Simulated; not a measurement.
# C₂H₇BClNSi: a spread of methods and bases

Aim: run C₂H₇BClNSi under a spread of inputs, and see what each costs and gives.

The runs use an electronic-structure code, Gaussian basis; the settings change from run to run.

### 1 The relaxed structure

The geometry comes from an earlier relaxation with PBE0-D4 in a triple-zeta def2 set; it is a stationary point, not always the lowest conformer.

SMILES `BN(C=C)[SiH2]Cl`, 13 atoms, charge 0, spin multiplicity 1.

Atoms are counted from 1 here; the program's logs count them from 0.

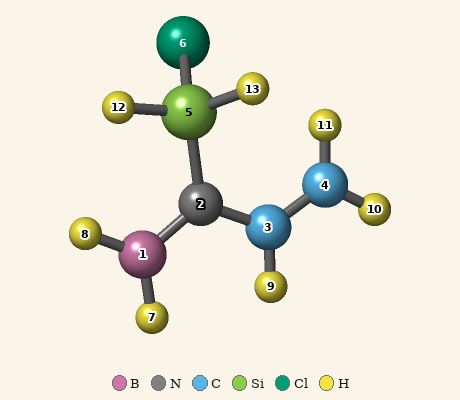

The structure; boron pink, nitrogen grey, carbon blue, silicon green, chlorine teal, hydrogen yellow; atoms are numbered from 1 in the order of the file.

### 2 wB97/aug-pcseg-2

This run has density fitting with def2-universal-jkfit, relativity set to none, the search for lower states set to off.

in.yaml reads:

```yaml
crystal:
  periodic: [false, false, false]
  atoms:
    - {symbol: B, position_ang: [-1.302392, 0.816668, -1.192519]}
    - {symbol: N, position_ang: [-0.386359, 0.222328, -0.299564]}
    - {symbol: C, position_ang: [-0.157277, -1.166754, -0.344477]}
    - {symbol: C, position_ang: [0.752123, -1.837647, 0.351590]}
    - {symbol: Si, position_ang: [0.431268, 1.220407, 0.883690]}
    - {symbol: Cl, position_ang: [2.426745, 1.406558, 0.441857]}
    - {symbol: H, position_ang: [-1.885136, 0.119401, -1.970375]}
    - {symbol: H, position_ang: [-1.477323, 1.996908, -1.148556]}
    - {symbol: H, position_ang: [-0.816017, -1.684229, -1.034735]}
    - {symbol: H, position_ang: [0.825596, -2.910375, 0.236686]}
    - {symbol: H, position_ang: [1.449971, -1.365666, 1.033122]}
    - {symbol: H, position_ang: [-0.176479, 2.560950, 0.842209]}
    - {symbol: H, position_ang: [0.335579, 0.586951, 2.215771]}
basis:
  gaussian: {orbitals: aug-pcseg-2, fitting: {mean_field: def2-universal-jkfit}}
hamiltonian: {xc: {name: wB97}, pseudopotentials: {relativity: none}}
scf: {lower_state_search: off}
output: {forces: true}
```

The run is started by

```bash
> dft run in.yaml --threads 4 --pin off --events-out ev --progress --plain --max-ram 11315MiB
```

The program printed, shortened:

```text
Functional definition: wB97
  name "wB97"
  cite "Chai & Head-Gordon, J. Chem. Phys. 128, 084106 (2008) doi:10.1063/1.2834918"
  cite "Becke, J. Chem. Phys. 107, 8554 (1997) doi:10.1063/1.475007"
[...]
  # The coefficients of nought are those of the uniform gas.
[...]
      + integral(e_c_pw_opposite_spin*poly(b97_u_opposite, 1, cos1, cos2, cos3, cos4))
[...]
684 factors; integrals over basis functions are off by at most 1.2e0 eV
684 factors; integrals over basis functions are off by at most 1.6e-2 eV
[...]
mean field -24758.22344070 eV, -909.8479297193 hartree, gradient 4.8e-6 eV, S^2 0.000000; 0 other end points of the search recorded, 0 dependent functions left out
[...]
reference -24758.22341860 eV, -909.8479289069 hartree; 31, 31 occupied and 414, 414 virtual orbitals, 684 factors
Total energy: -24758.22341860 eV, -909.8479289069 hartree
Atom 0 at    -1.302392     0.816668    -1.192519 Å, force    -0.112829     0.012738    -0.137603 eV/Å
Atom 1 at    -0.386359     0.222328    -0.299564 Å, force     0.079453     0.370562     0.171735 eV/Å
Atom 2 at    -0.157277    -1.166754    -0.344477 Å, force     0.069738    -0.346375    -0.012568 eV/Å
Atom 3 at     0.752123    -1.837647     0.351590 Å, force    -0.017333    -0.032108    -0.032030 eV/Å
Atom 4 at     0.431268     1.220407     0.883690 Å, force     0.016432     0.030834     0.073020 eV/Å
Atom 5 at     2.426745     1.406558     0.441857 Å, force    -0.075403    -0.016066     0.015406 eV/Å
Atom 6 at    -1.885136     0.119401    -1.970375 Å, force    -0.018411     0.001315    -0.019857 eV/Å
Atom 7 at    -1.477323     1.996908    -1.148556 Å, force    -0.019366     0.026381    -0.016231 eV/Å
Atom 8 at    -0.816017    -1.684229    -1.034735 Å, force     0.006867    -0.036547     0.008206 eV/Å
Atom 9 at     0.825596    -2.910375     0.236686 Å, force    -0.003886     0.005026    -0.004457 eV/Å
Atom 10 at     1.449971    -1.365666     1.033122 Å, force     0.009277     0.004590     0.012033 eV/Å
Atom 11 at    -0.176479     2.560950     0.842209 Å, force     0.046906    -0.058579     0.012159 eV/Å
Atom 12 at     0.335579     0.586951     2.215771 Å, force     0.018556     0.038230    -0.069814 eV/Å
Dipole moment:    -0.184615    -0.121366     0.110168 e Å
Checks for a lower state left out: stability, starts, cluster_reference, orbital_swaps, neighbouring_geometries, increment
```

Wall time 8 s (4 threads of Intel Xeon Platinum 8488C, shared host); peak memory 1.6 GiB.

Largest force 0.416 eV/Å, dipole 1.19 D.

### 3 LC-wPBE/def2-TZVPP

This run has unrestricted orbitals, atoms shaken by 0.15 Å, finite nuclei.

in.yaml reads:

```yaml
crystal:
  periodic: [false, false, false]
  atoms:
    - {symbol: B, position_ang: [-1.344943, 0.733695, -1.040347]}
    - {symbol: N, position_ang: [-0.604394, 0.296924, -0.386464]}
    - {symbol: C, position_ang: [-0.090804, -1.167230, -0.453809]}
    - {symbol: C, position_ang: [0.765754, -1.796221, 0.247542]}
    - {symbol: Si, position_ang: [0.411071, 1.471398, 1.061439]}
    - {symbol: Cl, position_ang: [2.441331, 1.315384, 0.510556]}
    - {symbol: H, position_ang: [-1.711437, 0.024693, -2.093502]}
    - {symbol: H, position_ang: [-1.315916, 1.956073, -1.098088]}
    - {symbol: H, position_ang: [-0.642682, -1.643987, -0.992653]}
    - {symbol: H, position_ang: [0.930849, -2.918659, 0.311412]}
    - {symbol: H, position_ang: [1.510875, -1.301889, 1.004230]}
    - {symbol: H, position_ang: [-0.205265, 2.687009, 0.865438]}
    - {symbol: H, position_ang: [0.315194, 0.371245, 2.228328]}
basis:
  gaussian: {orbitals: def2-TZVPP, nuclear_model: gaussian}
magnetization: {spin_polarized: true, initial_magnetization: 0}
hamiltonian: {xc: {name: LC-wPBE}}
output: {forces: true}
```

Launched as before.

The program printed, shortened:

```text
Functional definition: LC-wPBE
  name "LC-wPBE"
  cite "Vydrov & Scuseria, J. Chem. Phys. 125, 234109 (2006) doi:10.1063/1.2409292"
  cite "Heyd & Scuseria, J. Chem. Phys. 120, 7274 (2004) doi:10.1063/1.1668634"
  cite "Ernzerhof & Perdew, J. Chem. Phys. 109, 3313 (1998) doi:10.1063/1.476928"
  cite "Perdew, Burke & Ernzerhof, Phys. Rev. Lett. 77, 3865 (1996) doi:10.1103/PhysRevLett.77.3865"
  parent pbe
[...]
1679 factors; their error is unknown
521 factors; integrals over basis functions are off by at most 2.8e-5 eV
[...]
mean field -24742.61664750 eV, -909.2743906476 hartree, gradient 7.3e-5 eV, S^2 0.000000; 0 other end points of the search recorded, 0 dependent functions left out
[...]
reference -24742.61664751 eV, -909.2743906479 hartree; 31, 31 occupied and 275, 275 virtual orbitals, 1679 factors
Total energy: -24742.61664751 eV, -909.2743906479 hartree
[...]
Atom 3 at     0.765754    -1.796221     0.247542 Å, force     4.617763    -1.236993     4.215309 eV/Å
Atom 4 at     0.411071     1.471398     1.061439 Å, force     0.671570    -6.815692    -1.773297 eV/Å
Atom 5 at     2.441331     1.315384     0.510556 Å, force    -1.324432     0.664225     0.387014 eV/Å
Atom 6 at    -1.711437     0.024693    -2.093502 Å, force    -0.317225     1.112250     1.484177 eV/Å
Atom 7 at    -1.315916     1.956073    -1.098088 Å, force    -1.321640    -0.068307    -0.068781 eV/Å
Atom 8 at    -0.642682    -1.643987    -0.992653 Å, force    -6.549848    -5.271353    -6.685225 eV/Å
Atom 9 at     0.930849    -2.918659     0.311412 Å, force    -0.576390     1.569388    -0.882243 eV/Å
Atom 10 at     1.510875    -1.301889     1.004230 Å, force    -1.704817    -0.689855    -1.540005 eV/Å
Atom 11 at    -0.205265     2.687009     0.865438 Å, force    -0.766201     1.998848     0.134577 eV/Å
Atom 12 at     0.315194     0.371245     2.228328 Å, force    -0.100305     2.028320    -0.881042 eV/Å
Dipole moment:     0.222864     0.037198     0.705508 e Å
```

Wall time 6 s (4 threads of Intel Xeon Platinum 8488C, shared host); peak memory 0.89 GiB.

Largest force 36.479 eV/Å, dipole 3.56 D, ⟨S²⟩ 0.000.

### 4 RPA/def2-SVPD

Set apart from the defaults: multiplicity 3, relativity set to none, high accuracy.

in.yaml reads:

```yaml
crystal:
  periodic: [false, false, false]
  atoms:
    - {symbol: B, position_ang: [-1.302392, 0.816668, -1.192519]}
    - {symbol: N, position_ang: [-0.386359, 0.222328, -0.299564]}
    - {symbol: C, position_ang: [-0.157277, -1.166754, -0.344477]}
    - {symbol: C, position_ang: [0.752123, -1.837647, 0.351590]}
    - {symbol: Si, position_ang: [0.431268, 1.220407, 0.883690]}
    - {symbol: Cl, position_ang: [2.426745, 1.406558, 0.441857]}
    - {symbol: H, position_ang: [-1.885136, 0.119401, -1.970375]}
    - {symbol: H, position_ang: [-1.477323, 1.996908, -1.148556]}
    - {symbol: H, position_ang: [-0.816017, -1.684229, -1.034735]}
    - {symbol: H, position_ang: [0.825596, -2.910375, 0.236686]}
    - {symbol: H, position_ang: [1.449971, -1.365666, 1.033122]}
    - {symbol: H, position_ang: [-0.176479, 2.560950, 0.842209]}
    - {symbol: H, position_ang: [0.335579, 0.586951, 2.215771]}
basis:
  gaussian: {orbitals: def2-SVPD}
magnetization: {spin_polarized: true, initial_magnetization: 2}
hamiltonian: {xc: {name: HF}, pseudopotentials: {relativity: none}}
correlation: {method: rpa}
accuracy: high
```

The command is unchanged.

The program printed:

```text
Functional definition: HF
  name "HF"
  cite "Fock, Z. Phys. 61, 126 (1930) doi:10.1007/BF01340294"
  parent pbe
  exchange = exact_x
  correlation = 0
3794 factors; integrals over basis functions are off by at most 3.8e-9 eV
mean field evaluation 1: about -24676.2631 eV, gradient 2.0e1 eV
mean field evaluation 2: about -24676.3730 eV, gradient 2.1e1 eV
mean field evaluation 4: about -24679.7818 eV, gradient 4.0e0 eV
mean field evaluation 8: about -24680.4904 eV, gradient 5.5e-1 eV
mean field evaluation 16: about -24680.5037 eV, gradient 2.6e-5 eV
mean field -24680.50368021 eV, -906.9917812014 hartree, gradient 2.4e-8 eV, S^2 2.024508; 2 other end points of the search recorded, 0 dependent functions left out
14 core orbitals not correlated: weight in the atoms' cores, before any rotation towards them, 1.000 or more for the frozen orbitals, at most 0.000 for the correlated occupied ones
reference -24680.50368021 eV, -906.9917812014 hartree; 18, 16 occupied and 155, 157 virtual orbitals, 3794 factors
Total energy: -24704.93332208 eV, -907.8895539814 hartree
```

It took 13 s on 4 threads of Intel Xeon Platinum 8488C, shared host; peak memory 1.4 GiB.

⟨S²⟩ 2.025.

### 5 B2GP-PLYP/cc-pVTZ-DK

Set apart from the defaults: atoms shaken by 0.15 Å, relativity set to none, the search for lower states set to off.

in.yaml reads:

```yaml
crystal:
  periodic: [false, false, false]
  atoms:
    - {symbol: B, position_ang: [-1.276991, 0.819689, -1.375327]}
    - {symbol: N, position_ang: [-0.254019, 0.116105, -0.390334]}
    - {symbol: C, position_ang: [0.001093, -0.930730, -0.443931]}
    - {symbol: C, position_ang: [0.610568, -1.771202, 0.088789]}
    - {symbol: Si, position_ang: [0.340454, 1.099573, 0.945511]}
    - {symbol: Cl, position_ang: [2.396104, 1.276629, 0.440266]}
    - {symbol: H, position_ang: [-1.976979, -0.139974, -1.846972]}
    - {symbol: H, position_ang: [-1.696663, 2.024950, -1.147153]}
    - {symbol: H, position_ang: [-0.560527, -1.536212, -0.886717]}
    - {symbol: H, position_ang: [0.954332, -3.010056, 0.044263]}
    - {symbol: H, position_ang: [1.558173, -1.490349, 0.936725]}
    - {symbol: H, position_ang: [-0.075927, 2.786018, 1.181783]}
    - {symbol: H, position_ang: [0.315458, 0.495099, 2.297899]}
basis:
  gaussian: {orbitals: cc-pVTZ-DK}
hamiltonian: {xc: {name: B2GP-PLYP}, pseudopotentials: {relativity: none}}
scf: {lower_state_search: off}
output: {forces: true}
```

Same command.

The program printed, shortened:

```text
Functional definition: B2GP-PLYP
  name "B2GP-PLYP"
  cite "Karton, Tarnopolsky, Lamère, Schatz & Martin, J. Phys. Chem. A 112, 12868 (2008) doi:10.1021/jp801805p"
  cite "Becke, Phys. Rev. A 38, 3098 (1988) doi:10.1103/PhysRevA.38.3098"
  cite "Lee, Yang & Parr, Phys. Rev. B 37, 785 (1988) doi:10.1103/PhysRevB.37.785"
[...]
1636 factors; integrals over basis functions are off by at most 9.0e-4 eV
[...]
mean field -24710.33028350 eV, -908.0878886553 hartree, gradient 3.5e-6 eV, S^2 0.000000; 0 other end points of the search recorded, 0 dependent functions left out
14 core orbitals not correlated: weight in the atoms' cores, before any rotation towards them, 1.000 or more for the frozen orbitals, at most 0.000 for the correlated occupied ones
reference -24710.33043753 eV, -908.0878943157 hartree; 17, 17 occupied and 255, 255 virtual orbitals, 1636 factors
second order -30.00516353 eV of doubles, -0.00000000 eV of singles
[...]
WARN: the results are in doubt because the basis set is contracted for relativity, which is off
[...]
Atom 5 at     2.396104     1.276629     0.440266 Å, force    -0.495842     0.140505     0.318674 eV/Å
Atom 6 at    -1.976979    -0.139974    -1.846972 Å, force     1.105121     1.681139    -0.206171 eV/Å
Atom 7 at    -1.696663     2.024950    -1.147153 Å, force     1.181255    -1.906391    -0.709119 eV/Å
Atom 8 at    -0.560527    -1.536212    -0.886717 Å, force    -5.896119    -4.271937    -5.989616 eV/Å
Atom 9 at     0.954332    -3.010056     0.044263 Å, force    -2.424405     3.891412    -0.857707 eV/Å
Atom 10 at     1.558173    -1.490349     0.936725 Å, force    -2.638531    -0.209621    -1.985900 eV/Å
Atom 11 at    -0.075927     2.786018     1.181783 Å, force     0.195147    -3.000048    -0.794347 eV/Å
Atom 12 at     0.315458     0.495099     2.297899 Å, force    -0.378420    -0.215479    -0.422263 eV/Å
Dipole moment:    -0.485979    -0.017997    -0.066057 e Å
In doubt: the basis set is contracted for relativity, which is off
Checks for a lower state left out: starts, cluster_reference, orbital_swaps, neighbouring_geometries, increment
```

Wall time 15 s (4 threads of Intel Xeon Platinum 8488C, shared host); peak memory 1 GiB.

Largest force 34.977 eV/Å, dipole 2.36 D. The log holds a warning on this run.

### 6 BHLYP/def2-TZVPD

Options: a grid of angular degree 11, relativity set to scalar, the search for lower states set to off.

in.yaml reads:

```yaml
crystal:
  periodic: [false, false, false]
  atoms:
    - {symbol: B, position_ang: [-1.302392, 0.816668, -1.192519]}
    - {symbol: N, position_ang: [-0.386359, 0.222328, -0.299564]}
    - {symbol: C, position_ang: [-0.157277, -1.166754, -0.344477]}
    - {symbol: C, position_ang: [0.752123, -1.837647, 0.351590]}
    - {symbol: Si, position_ang: [0.431268, 1.220407, 0.883690]}
    - {symbol: Cl, position_ang: [2.426745, 1.406558, 0.441857]}
    - {symbol: H, position_ang: [-1.885136, 0.119401, -1.970375]}
    - {symbol: H, position_ang: [-1.477323, 1.996908, -1.148556]}
    - {symbol: H, position_ang: [-0.816017, -1.684229, -1.034735]}
    - {symbol: H, position_ang: [0.825596, -2.910375, 0.236686]}
    - {symbol: H, position_ang: [1.449971, -1.365666, 1.033122]}
    - {symbol: H, position_ang: [-0.176479, 2.560950, 0.842209]}
    - {symbol: H, position_ang: [0.335579, 0.586951, 2.215771]}
basis:
  gaussian: {orbitals: def2-TZVPD, final_grid: {core_spheres: 5, valence_spheres: 4, degree: 11}}
hamiltonian: {xc: {name: BHLYP}, pseudopotentials: {relativity: scalar}}
scf: {lower_state_search: off}
```

Launched as before.

The program printed, shortened:

```text
Functional definition: BHLYP
  name "BHLYP"
  cite "Becke, J. Chem. Phys. 98, 1372 (1993) doi:10.1063/1.464304"
  cite "Becke, Phys. Rev. A 38, 3098 (1988) doi:10.1103/PhysRevA.38.3098"
  cite "Lee, Yang & Parr, Phys. Rev. B 37, 785 (1988) doi:10.1103/PhysRevB.37.785"
[...]
1856 factors; their error is unknown
[...]
mean field -24807.11758490 eV, -911.6447563768 hartree, gradient 1.7e-6 eV, S^2 0.000000; 0 other end points of the search recorded, 0 dependent functions left out
reference -24807.11782596 eV, -911.6447652356 hartree; 31, 31 occupied and 269, 269 virtual orbitals, 1856 factors
Total energy: -24807.11782596 eV, -911.6447652356 hartree
Relativity: scalar
Checks for a lower state left out: stability, starts, cluster_reference, orbital_swaps, neighbouring_geometries, increment
```

Run time: 2.4 s. Hardware: 4 threads of Intel Xeon Platinum 8488C, shared host; peak memory 0.8 GiB.

### 7 B97/x2c-TZVPPall

Set apart from the defaults: coordinates scaled by 0.92, the search for lower states set to light.

in.yaml reads:

```yaml
crystal:
  periodic: [false, false, false]
  atoms:
    - {symbol: B, position_ang: [-1.198200, 0.751335, -1.097117]}
    - {symbol: N, position_ang: [-0.355450, 0.204542, -0.275599]}
    - {symbol: C, position_ang: [-0.144695, -1.073414, -0.316918]}
    - {symbol: C, position_ang: [0.691953, -1.690635, 0.323462]}
    - {symbol: Si, position_ang: [0.396767, 1.122774, 0.812995]}
    - {symbol: Cl, position_ang: [2.232605, 1.294033, 0.406508]}
    - {symbol: H, position_ang: [-1.734325, 0.109849, -1.812745]}
    - {symbol: H, position_ang: [-1.359137, 1.837155, -1.056671]}
    - {symbol: H, position_ang: [-0.750736, -1.549491, -0.951956]}
    - {symbol: H, position_ang: [0.759549, -2.677545, 0.217751]}
    - {symbol: H, position_ang: [1.333973, -1.256413, 0.950472]}
    - {symbol: H, position_ang: [-0.162361, 2.356074, 0.774832]}
    - {symbol: H, position_ang: [0.308732, 0.539995, 2.038509]}
basis:
  gaussian: {orbitals: x2c-TZVPPall}
hamiltonian: {xc: {name: B97}}
scf: {lower_state_search: light}
```

Launched as before.

The program printed, shortened:

```text
Functional definition: B97
  name "B97"
  cite "Becke, J. Chem. Phys. 107, 8554 (1997) doi:10.1063/1.475007"
[...]
      + integral(e_c_pw_opposite_spin*poly(b97_u_opposite, cos0, cos1, cos2))
1697 factors; their error is unknown
[...]
mean field -24808.76731742 eV, -911.7053829287 hartree, gradient 2.7e-5 eV, S^2 0.000000; 0 other end points of the search recorded, 0 dependent functions left out
reference -24808.76734729 eV, -911.7053840265 hartree; 31, 31 occupied and 275, 275 virtual orbitals, 1697 factors
Total energy: -24808.76734729 eV, -911.7053840265 hartree
Relativity: scalar
```

It took 6 s on 4 threads of Intel Xeon Platinum 8488C, shared host; peak memory 0.86 GiB.

### 8 B97/cc-pVTZ

in.yaml reads:

```yaml
crystal:
  periodic: [false, false, false]
  atoms:
    - {symbol: B, position_ang: [-1.302392, 0.816668, -1.192519]}
    - {symbol: N, position_ang: [-0.386359, 0.222328, -0.299564]}
    - {symbol: C, position_ang: [-0.157277, -1.166754, -0.344477]}
    - {symbol: C, position_ang: [0.752123, -1.837647, 0.351590]}
    - {symbol: Si, position_ang: [0.431268, 1.220407, 0.883690]}
    - {symbol: Cl, position_ang: [2.426745, 1.406558, 0.441857]}
    - {symbol: H, position_ang: [-1.885136, 0.119401, -1.970375]}
    - {symbol: H, position_ang: [-1.477323, 1.996908, -1.148556]}
    - {symbol: H, position_ang: [-0.816017, -1.684229, -1.034735]}
    - {symbol: H, position_ang: [0.825596, -2.910375, 0.236686]}
    - {symbol: H, position_ang: [1.449971, -1.365666, 1.033122]}
    - {symbol: H, position_ang: [-0.176479, 2.560950, 0.842209]}
    - {symbol: H, position_ang: [0.335579, 0.586951, 2.215771]}
basis:
  gaussian: {orbitals: cc-pVTZ}
hamiltonian: {xc: {name: B97}}
output: {forces: true}
```

Same command.

The program printed, shortened:

```text
Functional definition: B97
  name "B97"
  cite "Becke, J. Chem. Phys. 107, 8554 (1997) doi:10.1063/1.475007"
[...]
      + integral(e_c_pw_opposite_spin*poly(b97_u_opposite, cos0, cos1, cos2))
1707 factors; their error is unknown
[...]
mean field -24754.93558648 eV, -909.7271033050 hartree, gradient 2.6e-5 eV, S^2 0.000000; 0 other end points of the search recorded, 0 dependent functions left out
[...]
reference -24754.93561619 eV, -909.7271043971 hartree; 31, 31 occupied and 255, 255 virtual orbitals, 1707 factors
Total energy: -24754.93561619 eV, -909.7271043971 hartree
Atom 0 at    -1.302392     0.816668    -1.192519 Å, force    -0.206042     0.126884    -0.199396 eV/Å
Atom 1 at    -0.386359     0.222328    -0.299564 Å, force    -0.083698     0.057047    -0.072192 eV/Å
Atom 2 at    -0.157277    -1.166754    -0.344477 Å, force    -0.141916    -0.207634    -0.160804 eV/Å
Atom 3 at     0.752123    -1.837647     0.351590 Å, force     0.207738    -0.200343     0.151898 eV/Å
Atom 4 at     0.431268     1.220407     0.883690 Å, force    -0.198685     0.189167     0.298955 eV/Å
Atom 5 at     2.426745     1.406558     0.441857 Å, force     0.426389     0.076710    -0.077680 eV/Å
Atom 6 at    -1.885136     0.119401    -1.970375 Å, force     0.008352     0.043611     0.017845 eV/Å
Atom 7 at    -1.477323     1.996908    -1.148556 Å, force    -0.009608    -0.049054    -0.021584 eV/Å
Atom 8 at    -0.816017    -1.684229    -1.034735 Å, force     0.002955    -0.011757     0.001464 eV/Å
Atom 9 at     0.825596    -2.910375     0.236686 Å, force     0.009211    -0.018417     0.004976 eV/Å
Atom 10 at     1.449971    -1.365666     1.033122 Å, force     0.000343    -0.041667    -0.002173 eV/Å
Atom 11 at    -0.176479     2.560950     0.842209 Å, force    -0.006813     0.033280     0.018786 eV/Å
Atom 12 at     0.335579     0.586951     2.215771 Å, force    -0.008226     0.002173     0.039903 eV/Å
Dipole moment:    -0.143402    -0.149910     0.126526 e Å
```

Wall time 8 s (4 threads of Intel Xeon Platinum 8488C, shared host); peak memory 1.1 GiB.

Largest force 0.440 eV/Å, dipole 1.17 D.

(Continued in part 2 of 2.)
